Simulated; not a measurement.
**TaNi3: a single-point run**

Aim: a sound single-point run of TaNi3. The structure is shown as the input types it.

Method: DFT, PBE, PAW with the program's default frozen-core files, scalar-relativistic.

## 1. The starting structure

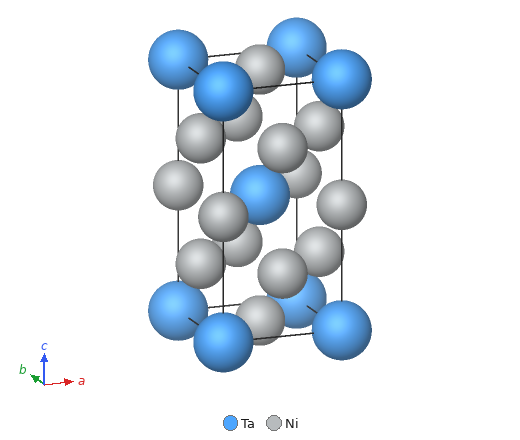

Start, viewed slightly off an axis; tantalum blue, nickel light grey. Atoms on the faces are drawn again on the opposite ones. The cell drawn here is the conventional one.

Coordinates:

```
Ta Ni
1.0
    -1.81350    1.81350    3.72750
     1.81350   -1.81350    3.72750
     1.81350    1.81350   -3.72750
Ta Ni
1 3
Direct
  0.00000 0.00000 0.00000
  0.75000 0.25000 0.50000
  0.25000 0.75000 0.50000
  0.50000 0.50000 0.00000
```

## 2. Running it

Input file input.yaml:

```yaml
crystal:
  lattice:
    - [-1.8135, 1.8135, 3.7275]
    - [1.8135, -1.8135, 3.7275]
    - [1.8135, 1.8135, -3.7275]
  atoms:
    - { symbol: Ta, position: [0.0, 0.0, 0.0] }
    - { symbol: Ni, position: [0.75, 0.25, 0.5], spin: 1.5 }
    - { symbol: Ni, position: [0.25, 0.75, 0.5], spin: 1.5 }
    - { symbol: Ni, position: [0.5, 0.5, 0.0], spin: 1.5 }
magnetization:
  spin_polarized: true
kpoints:
  mp_grid: { grid: [11, 11, 11] }
scf:
  occupations: { method: fermi_dirac, width: 0.05 }
  mixing: { algorithm: anderson, beta: 1.5, ndim: 1, preconditioner: none }
  max_iter: 50
hamiltonian:
  xc: pbe
  pseudopotentials: { kind: paw }
output:
  forces: true
  stress: true
  eigenvalues: true
  populations: true
```

Command:

```console
$ dft run input.yaml --threads 2 --pin off --max-ram 6144MiB --backend cpu --events-out ev --progress --plain --runs-dir out
```

The log of the run:

```text
Error: invalid value for `scf.mixing.beta`: must be finite and in (0, 1]; got 1.5
```

Run time: 0.03 s. Hardware: 2 threads of Arm Neoverse N1, shared host; peak memory 0.031 GiB.

## 3. Reading the log

Nothing was computed: the input was turned down at the start. The line that matters: «invalid value for `scf.mixing.beta`: must be finite and in (0, 1]; got 1.5»

The program checks this value's range before starting, and it fails the check.

Remedy: choose a value inside the allowed range.

## 4. Results

| quantity | value |
| --- | --- |
| ending | refused |
| cause | value out of range |

What this shows: No usable result came of this input.
